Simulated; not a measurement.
# Energy cuts through the bands of monolayer MoSeS

A single sheet of MoSeS, cut from the crystal (space group P3̄m1), with relaxed atoms (a = 3.253 Å in the plane). On the left, the states along lines of the zone; on the right, cuts at fixed wave vector, each scaled to its own maximum. Computed with LDA (a plane-wave cutoff of 420 eV and 12 × 12 × 1 k-points). Zero is the highest filled state on the path.

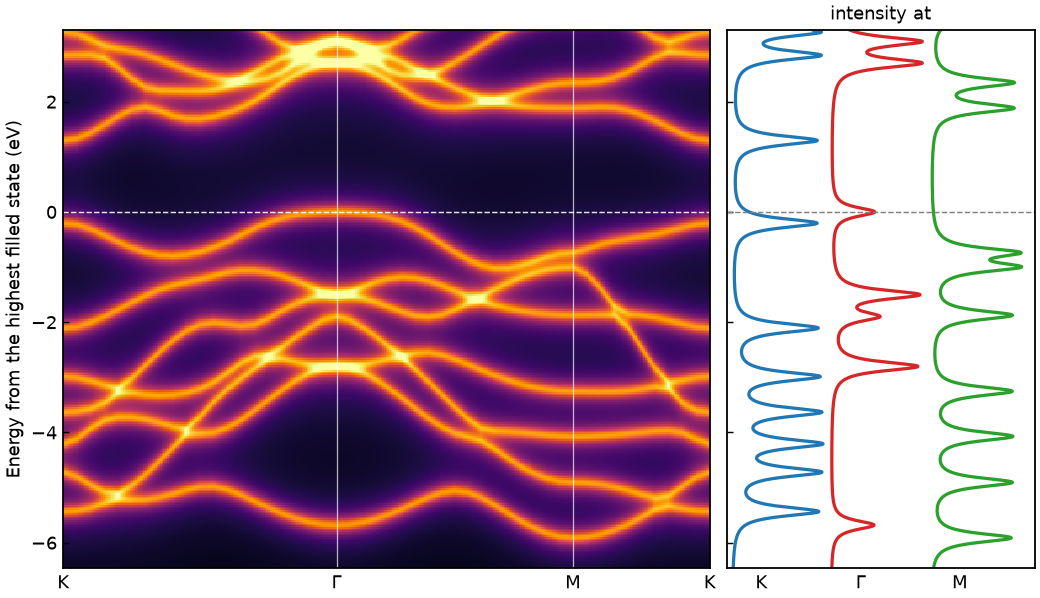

The highest filled state on the path lies at Γ, the lowest empty one at K: an indirect gap of 1.30 eV, with 1.50 eV for the smallest vertical step, at K. The layer is polar: the vacuum levels on its two sides differ by 0.7 eV, and that field shifts the states of one face against those of the other. Read downwards, the filled peaks at M begin at −0.74, −1.00, −1.87 and −3.25 eV.

For this picture levels are drawn 200 meV wide (full width at half height), and joined by number between the computed points, so a crossing can look like a narrow gap; bright means much weight. No photoemission matrix elements are included. Photoemission itself sees only the part below zero. Whether MoSeS takes this crystal structure at room conditions isn't tested here. Gaps from this functional are too small as a rule. Spin–orbit coupling is left out.

Measured cost: 12 s on 2 threads of Arm Neoverse V2, shared host (SCF, states at listed k-points, fields at the nuclei and DOS, LDA, MoSeS, 3 atoms, k-mesh 12×12×1, cutoff 420 eV).
